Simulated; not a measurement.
# C3H8BCl: single points with varied inputs, part 2 of 2

Gaussian basis; the settings change from run to run. Earlier steps stand in the parts before.

### Step 7. PBE0/def2-SVPD

Options: D3(BJ) dispersion.

Input file in.yaml:

```yaml
crystal:
  periodic: [false, false, false]
  atoms:
    - {symbol: C, position_ang: [-1.273992, -0.549935, 0.324061]}
    - {symbol: C, position_ang: [0.050178, 0.199518, 0.308698]}
    - {symbol: C, position_ang: [1.232425, -0.737380, 0.030821]}
    - {symbol: B, position_ang: [0.134314, 1.461175, -0.600994]}
    - {symbol: Cl, position_ang: [-1.242589, 2.091186, -1.477365]}
    - {symbol: H, position_ang: [-2.109768, 0.106427, 0.573587]}
    - {symbol: H, position_ang: [-1.485878, -0.986709, -0.655789]}
    - {symbol: H, position_ang: [-1.254167, -1.365583, 1.052084]}
    - {symbol: H, position_ang: [0.221969, 0.627059, 1.314031]}
    - {symbol: H, position_ang: [2.187903, -0.209285, 0.064380]}
    - {symbol: H, position_ang: [1.140857, -1.197745, -0.957082]}
    - {symbol: H, position_ang: [1.265538, -1.546008, 0.765736]}
    - {symbol: H, position_ang: [1.153611, 2.072480, -0.727369]}
basis:
  gaussian: {orbitals: def2-SVPD}
hamiltonian: {xc: {name: PBE0}, dispersion: d3bj}
output: {forces: true}
```

The run is started by

```console
dft run in.yaml --threads 4 --pin off --events-out ev --progress --plain --max-ram 10444MiB
```

The program printed (excerpt; [...] marks lines left out):

```text
Functional definition: PBE0
  name "PBE0"
  cite "Adamo & Barone, J. Chem. Phys. 110, 6158 (1999) doi:10.1063/1.478522"
  cite "Perdew, Burke & Ernzerhof, Phys. Rev. Lett. 77, 3865 (1996) doi:10.1103/PhysRevLett.77.3865"
  parent pbe
[...]
1464 factors; their error is unknown
[...]
mean field -16426.19225575 eV, -603.6514313258 hartree, gradient 5.0e-5 eV, S^2 0.000000; 0 other end points of the search recorded, 0 dependent functions left out
[...]
reference -16426.19229605 eV, -603.6514328068 hartree; 24, 24 occupied and 147, 147 virtual orbitals, 1464 factors
Total energy: -16426.43869072 eV, -603.6604876438 hartree
Atom 0 at    -1.273992    -0.549935     0.324061 Å, force     0.103648     0.088264     0.016163 eV/Å
Atom 1 at     0.050178     0.199518     0.308698 Å, force    -0.041405    -0.135102    -0.130899 eV/Å
[...]
Atom 3 at     0.134314     1.461175    -0.600994 Å, force     0.019703    -0.120618     0.118019 eV/Å
Atom 4 at    -1.242589     2.091186    -1.477365 Å, force    -0.190100     0.086691    -0.115565 eV/Å
Atom 5 at    -2.109768     0.106427     0.573587 Å, force    -0.175544     0.136628     0.052860 eV/Å
Atom 6 at    -1.485878    -0.986709    -0.655789 Å, force    -0.042751    -0.090203    -0.202432 eV/Å
Atom 7 at    -1.254167    -1.365583     1.052084 Å, force     0.005077    -0.163475     0.145932 eV/Å
Atom 8 at     0.221969     0.627059     1.314031 Å, force     0.031440     0.095879     0.159832 eV/Å
Atom 9 at     2.187903    -0.209285     0.064380 Å, force     0.202577     0.102163     0.008958 eV/Å
Atom 10 at     1.140857    -1.197745    -0.957082 Å, force    -0.017180    -0.101377    -0.200971 eV/Å
Atom 11 at     1.265538    -1.546008     0.765736 Å, force     0.008751    -0.167352     0.151425 eV/Å
Atom 12 at     1.153611     2.072480    -0.727369 Å, force     0.195530     0.129509    -0.035906 eV/Å
Dipole moment:     0.137996    -0.182065     0.190962 e Å
```

Wall time 2.8 s (4 threads of Arm Neoverse V1, shared host); peak memory 0.44 GiB.

Largest force 0.239 eV/Å, dipole 1.43 D.

### Step 8. r2SCAN0/def2-mTZVPP

This run has density fitting with def2-universal-jkfit.

Changes to in.yaml since step 7:

```diff
@@ -17,4 +17,4 @@
 basis:
-  gaussian: {orbitals: def2-SVPD}
-hamiltonian: {xc: {name: PBE0}, dispersion: d3bj}
+  gaussian: {orbitals: def2-mTZVPP, fitting: {mean_field: def2-universal-jkfit}}
+hamiltonian: {xc: {name: r2SCAN0}}
 output: {forces: true}
```

The command is unchanged.

The program printed (excerpt; [...] marks lines left out):

```text
Functional definition: r2SCAN0
  name "r2SCAN0"
  cite "Bursch, Neugebauer, Ehlert & Grimme, J. Chem. Phys. 156, 134105 (2022) doi:10.1063/5.0086040"
  cite "Furness, Kaplan, Ning, Perdew & Sun, J. Phys. Chem. Lett. 11, 8208 (2020) doi:10.1021/acs.jpclett.0c02405"
  cite "Furness, Kaplan, Ning, Perdew & Sun, J. Phys. Chem. Lett. 11, 9248 (2020) doi:10.1021/acs.jpclett.0c03077"
  parent r2scan
[...]
572 factors; integrals over basis functions are off by at most 2.4e-1 eV
[...]
mean field -16439.43058206 eV, -604.1379308443 hartree, gradient 1.2e-5 eV, S^2 0.000000; 0 other end points of the search recorded, 0 dependent functions left out
[...]
reference -16439.43059113 eV, -604.1379311778 hartree; 24, 24 occupied and 119, 119 virtual orbitals, 572 factors
Total energy: -16439.43059113 eV, -604.1379311778 hartree
[...]
Atom 3 at     0.134314     1.461175    -0.600994 Å, force     0.196238    -0.044979     0.060667 eV/Å
Atom 4 at    -1.242589     2.091186    -1.477365 Å, force    -0.088245     0.033003    -0.045515 eV/Å
Atom 5 at    -2.109768     0.106427     0.573587 Å, force     0.103334    -0.072471    -0.030089 eV/Å
Atom 6 at    -1.485878    -0.986709    -0.655789 Å, force     0.031705     0.056657     0.109507 eV/Å
Atom 7 at    -1.254167    -1.365583     1.052084 Å, force     0.008418     0.101576    -0.086758 eV/Å
Atom 8 at     0.221969     0.627059     1.314031 Å, force    -0.019531    -0.058929    -0.094150 eV/Å
Atom 9 at     2.187903    -0.209285     0.064380 Å, force    -0.112285    -0.062198     0.002075 eV/Å
Atom 10 at     1.140857    -1.197745    -0.957082 Å, force     0.003370     0.054734     0.113381 eV/Å
Atom 11 at     1.265538    -1.546008     0.765736 Å, force    -0.009873     0.101164    -0.089223 eV/Å
Atom 12 at     1.153611     2.072480    -0.727369 Å, force    -0.116317    -0.073605     0.017913 eV/Å
Dipole moment:     0.138294    -0.183309     0.188366 e Å
```

Wall time 2.6 s (4 threads of Arm Neoverse V1, shared host).

Largest force 0.210 eV/Å, dipole 1.43 D.

### Step 9. LC-wPBE/def2-TZVP

Set apart from the defaults: finite nuclei, a point charge of 1.00 e beside it.

Changes to in.yaml since step 8:

```diff
@@ -17,4 +17,4 @@
 basis:
-  gaussian: {orbitals: def2-mTZVPP, fitting: {mean_field: def2-universal-jkfit}}
-hamiltonian: {xc: {name: r2SCAN0}}
+  gaussian: {orbitals: def2-TZVP, nuclear_model: gaussian, point_charges: [{charge: 1.00, position_ang: [5.490, -0.154, 0.645]}]}
+hamiltonian: {xc: {name: LC-wPBE}}
 output: {forces: true}
```

The command is unchanged.

The program printed (excerpt; [...] marks lines left out):

```text
Functional definition: LC-wPBE
  name "LC-wPBE"
  cite "Vydrov & Scuseria, J. Chem. Phys. 125, 234109 (2006) doi:10.1063/1.2409292"
  cite "Heyd & Scuseria, J. Chem. Phys. 120, 7274 (2004) doi:10.1063/1.1668634"
  cite "Ernzerhof & Perdew, J. Chem. Phys. 109, 3313 (1998) doi:10.1063/1.476928"
  cite "Perdew, Burke & Ernzerhof, Phys. Rev. Lett. 77, 3865 (1996) doi:10.1103/PhysRevLett.77.3865"
  parent pbe
[...]
1317 factors; their error is unknown
448 factors; integrals over basis functions are off by at most 1.8e-5 eV
[...]
mean field -16437.50249422 eV, -604.0670749232 hartree, gradient 1.2e-5 eV, S^2 0.000000; 0 other end points of the search recorded, 0 dependent functions left out
[...]
reference -16437.50249423 eV, -604.0670749235 hartree; 24, 24 occupied and 185, 185 virtual orbitals, 1317 factors
Total energy: -16437.50249423 eV, -604.0670749235 hartree
[...]
Atom 3 at     0.134314     1.461175    -0.600994 Å, force    -0.480490     0.224280    -0.297276 eV/Å
Atom 4 at    -1.242589     2.091186    -1.477365 Å, force     0.372203    -0.151093     0.231773 eV/Å
Atom 5 at    -2.109768     0.106427     0.573587 Å, force     0.089599    -0.028896    -0.012455 eV/Å
Atom 6 at    -1.485878    -0.986709    -0.655789 Å, force     0.002845     0.034379     0.054130 eV/Å
Atom 7 at    -1.254167    -1.365583     1.052084 Å, force    -0.012950     0.053925    -0.032149 eV/Å
Atom 8 at     0.221969     0.627059     1.314031 Å, force    -0.052574    -0.034395    -0.086694 eV/Å
Atom 9 at     2.187903    -0.209285     0.064380 Å, force     0.083302     0.151296    -0.019849 eV/Å
Atom 10 at     1.140857    -1.197745    -0.957082 Å, force     0.034776     0.020964     0.054066 eV/Å
Atom 11 at     1.265538    -1.546008     0.765736 Å, force    -0.018503     0.006843    -0.029605 eV/Å
Atom 12 at     1.153611     2.072480    -0.727369 Å, force     0.066535    -0.013832     0.007511 eV/Å
Dipole moment:    -0.179901    -0.147596     0.130816 e Å
```

Run time: 2.9 s. Hardware: 4 threads of Arm Neoverse V1, shared host; peak memory 0.37 GiB.

Largest force 0.608 eV/Å, dipole 1.28 D.

### Step 10. B97/def2-SVP

This run has unrestricted orbitals, the search for lower states set to full.

Changes to in.yaml since step 9:

```diff
@@ -17,4 +17,5 @@
 basis:
-  gaussian: {orbitals: def2-TZVP, nuclear_model: gaussian, point_charges: [{charge: 1.00, position_ang: [5.490, -0.154, 0.645]}]}
-hamiltonian: {xc: {name: LC-wPBE}}
-output: {forces: true}
+  gaussian: {orbitals: def2-SVP}
+magnetization: {spin_polarized: true, initial_magnetization: 0}
+hamiltonian: {xc: {name: B97}}
+scf: {lower_state_search: full}
```

The command is unchanged.

The program printed (excerpt; [...] marks lines left out):

```text
Functional definition: B97
  name "B97"
  cite "Becke, J. Chem. Phys. 107, 8554 (1997) doi:10.1063/1.475007"
[...]
      + integral(e_c_pw_opposite_spin*poly(b97_u_opposite, cos0, cos1, cos2))
1155 factors; integrals over basis functions are off by at most 1.4e-3 eV
[...]
mean field -16432.04883763 eV, -603.8666567401 hartree, gradient 2.5e-5 eV, S^2 0.000000; 0 other end points of the search recorded, 0 dependent functions left out
reference -16432.04885973 eV, -603.8666575523 hartree; 24, 24 occupied and 90, 90 virtual orbitals, 1155 factors
Total energy: -16432.04885973 eV, -603.8666575523 hartree
```

It took 5.5 s on 4 threads of Arm Neoverse V1, shared host; peak memory 0.43 GiB.

⟨S²⟩ 0.000.

### Step 11. The runs in one table

```tsv
level	charge	multiplicity	geometry	functions	energy (eV)	time
revPBE0/STO-3G	-1	2	shaken	37	-16246.168	0.8 s
PBE-QIDH/x2c-TZVPPall	0	1	relaxed	278	-16471.460	6.5 s
r2SCANh/def2-TZVPP	0	3	relaxed	278	-16435.354	14 s
B97M-V/cc-pVTZ	0	1	relaxed	266	-16440.795	11 s
B2GP-PLYP/cc-pVDZ	0	1	shaken	114	-16463.816	4.5 s
PBE0/def2-SVPD	0	1	relaxed	171	-16426.439	2.8 s
r2SCAN0/def2-mTZVPP	0	1	relaxed	143	-16439.431	2.6 s
LC-wPBE/def2-TZVP	0	1	relaxed, point charge	209	-16437.502	2.9 s
B97/def2-SVP	0	1	relaxed	114	-16432.049	5.5 s
```

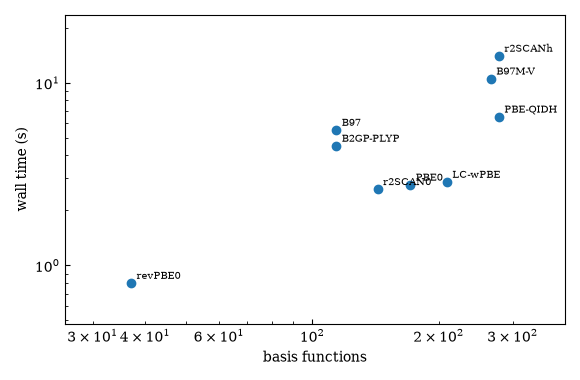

Wall time against the number of basis functions (shared host).

### Step 12. What came out

This closing draws on all 2 parts.

| quantity | value |
| --- | --- |
| runs | 9 |
| quickest | revPBE0/STO-3G, 0.8 s |
| slowest | r2SCANh/def2-TZVPP, 14 s |
| spread of total energies, same state and geometry | 45.0 eV |
| dipole, same state and geometry | 1.29 to 1.43 D |

**Reading.** r2SCANh/def2-TZVPP took 18 times as long as revPBE0/STO-3G. The jobs differ in tasks and options as well as level. The totals spread over 45 eV; they can't be compared across methods or bases. Some of these runs are scalar-relativistic and others not, which shifts the totals of all-electron atoms past neon by eV; core potentials, where a basis has them, take the core out of the total altogether. At the PBE0-D4/def2-TZVP geometry and in the same state, runs without warnings or point charges leave forces up to 0.24 eV/Å (PBE0/def2-SVPD), against 7.9 eV/Å where the atoms were moved. At that geometry and state the dipole changes by 11 % between the lowest and highest value.
